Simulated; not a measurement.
# CHAl (singlet): trial inputs and their diagnosis at angle Al1–C2–H3 = 180.0°

1 input is run for CHAl (singlet) as typed; the log has to tell whether the result can be used and what must change.

The runs use an electronic-structure code, Gaussian basis; the settings change from run to run.

## Step 1: The geometry

The geometry derives from a PBE0/def2-TZVP stationary point (not a proven minimum). One angle is set to the value named; bond lengths are kept.

3 atoms, charge 0, spin multiplicity 1.

Atoms are counted from 1 here; the program's logs count them from 0.

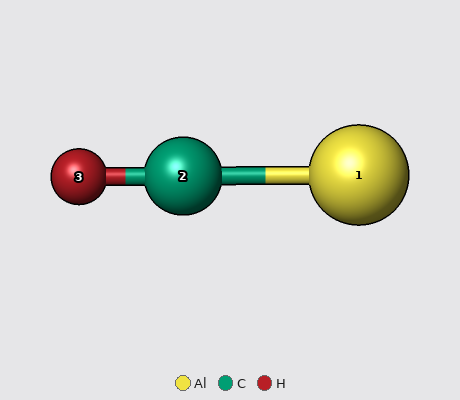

The structure; aluminium yellow, carbon teal, hydrogen red; atoms are numbered from 1 in the order of the file.

As a file:

```xyz
3
CHAl
Al    0.0000    0.0000   -1.5989
C     0.0000    0.0000    0.2516
H     0.0000    0.0000    1.3474
```

## Step 2: Attempt 1

File in.yaml:

```yaml
crystal:
  periodic: [false, false, false]
  atoms:
    - {symbol: Al, position_ang: [0.000000, 0.000000, -1.598930]}
    - {symbol: C, position_ang: [0.000000, 0.000000, 0.251556]}
    - {symbol: H, position_ang: [0.000000, 0.000000, 1.347374]}
basis:
  gaussian: {orbitals: def2-mTZVP}
correlation: {active_space: {ras: {orbitals: [4, 0, 34], electrons: 5, max_holes: 2, max_particles: 2}, fixed_orbitals: true}}
output: {forces: true}
```

Command:

```console
$ dft run in.yaml --threads 1 --pin off --events-out ev --progress --plain --max-ram 2393MiB
```

Output:

```text
Functional definition: HF
  name "HF"
  cite "Fock, Z. Phys. 61, 126 (1930) doi:10.1007/BF01340294"
  parent pbe
  exchange = exact_x
  correlation = 0
402 factors; integrals over basis functions are off by at most 1.2e-3 eV
mean field evaluation 1: about -7612.3405 eV, gradient 4.6e1 eV
mean field evaluation 2: about -7612.3439 eV, gradient 4.6e1 eV
mean field evaluation 4: about -7619.8297 eV, gradient 6.5e0 eV
mean field evaluation 8: about -7620.1537 eV, gradient 1.2e-1 eV
mean field evaluation 16: about -7620.1556 eV, gradient 2.5e-4 eV
mean field evaluation 32: about -7624.6059 eV, gradient 8.7e-2 eV
mean field evaluation 64: about -7620.4937 eV, gradient 3.3e1 eV
mean field evaluation 96: about -7624.5995 eV, gradient 4.7e-1 eV
mean field -7624.60678177 eV, -280.1991310858 hartree, gradient 1.4e-6 eV, S^2 0.000000; 7 other end points of the search recorded, 0 dependent functions left out
reference -7624.60678177 eV, -280.1991310858 hartree; 10, 10 occupied and 34, 34 virtual orbitals, 402 factors
Error: 5 electrons in 38 orbitals form no window around the highest filled level of the reference
```

It took 0.57 s on 1 thread of Arm Neoverse V1, shared host.

What is wrong: The run stopped with an error. The electron count of the restricted space is wrong. Fix: count the correlated electrons again.

## Step 3: How the runs ended

| attempt | level | ended | cause | time |
| --- | --- | --- | --- | --- |
| 1 | CISD/def2-mTZVP | stopped by an error | the electron count of the restricted space is wrong | 0.57 s |

1 stopped by an error.
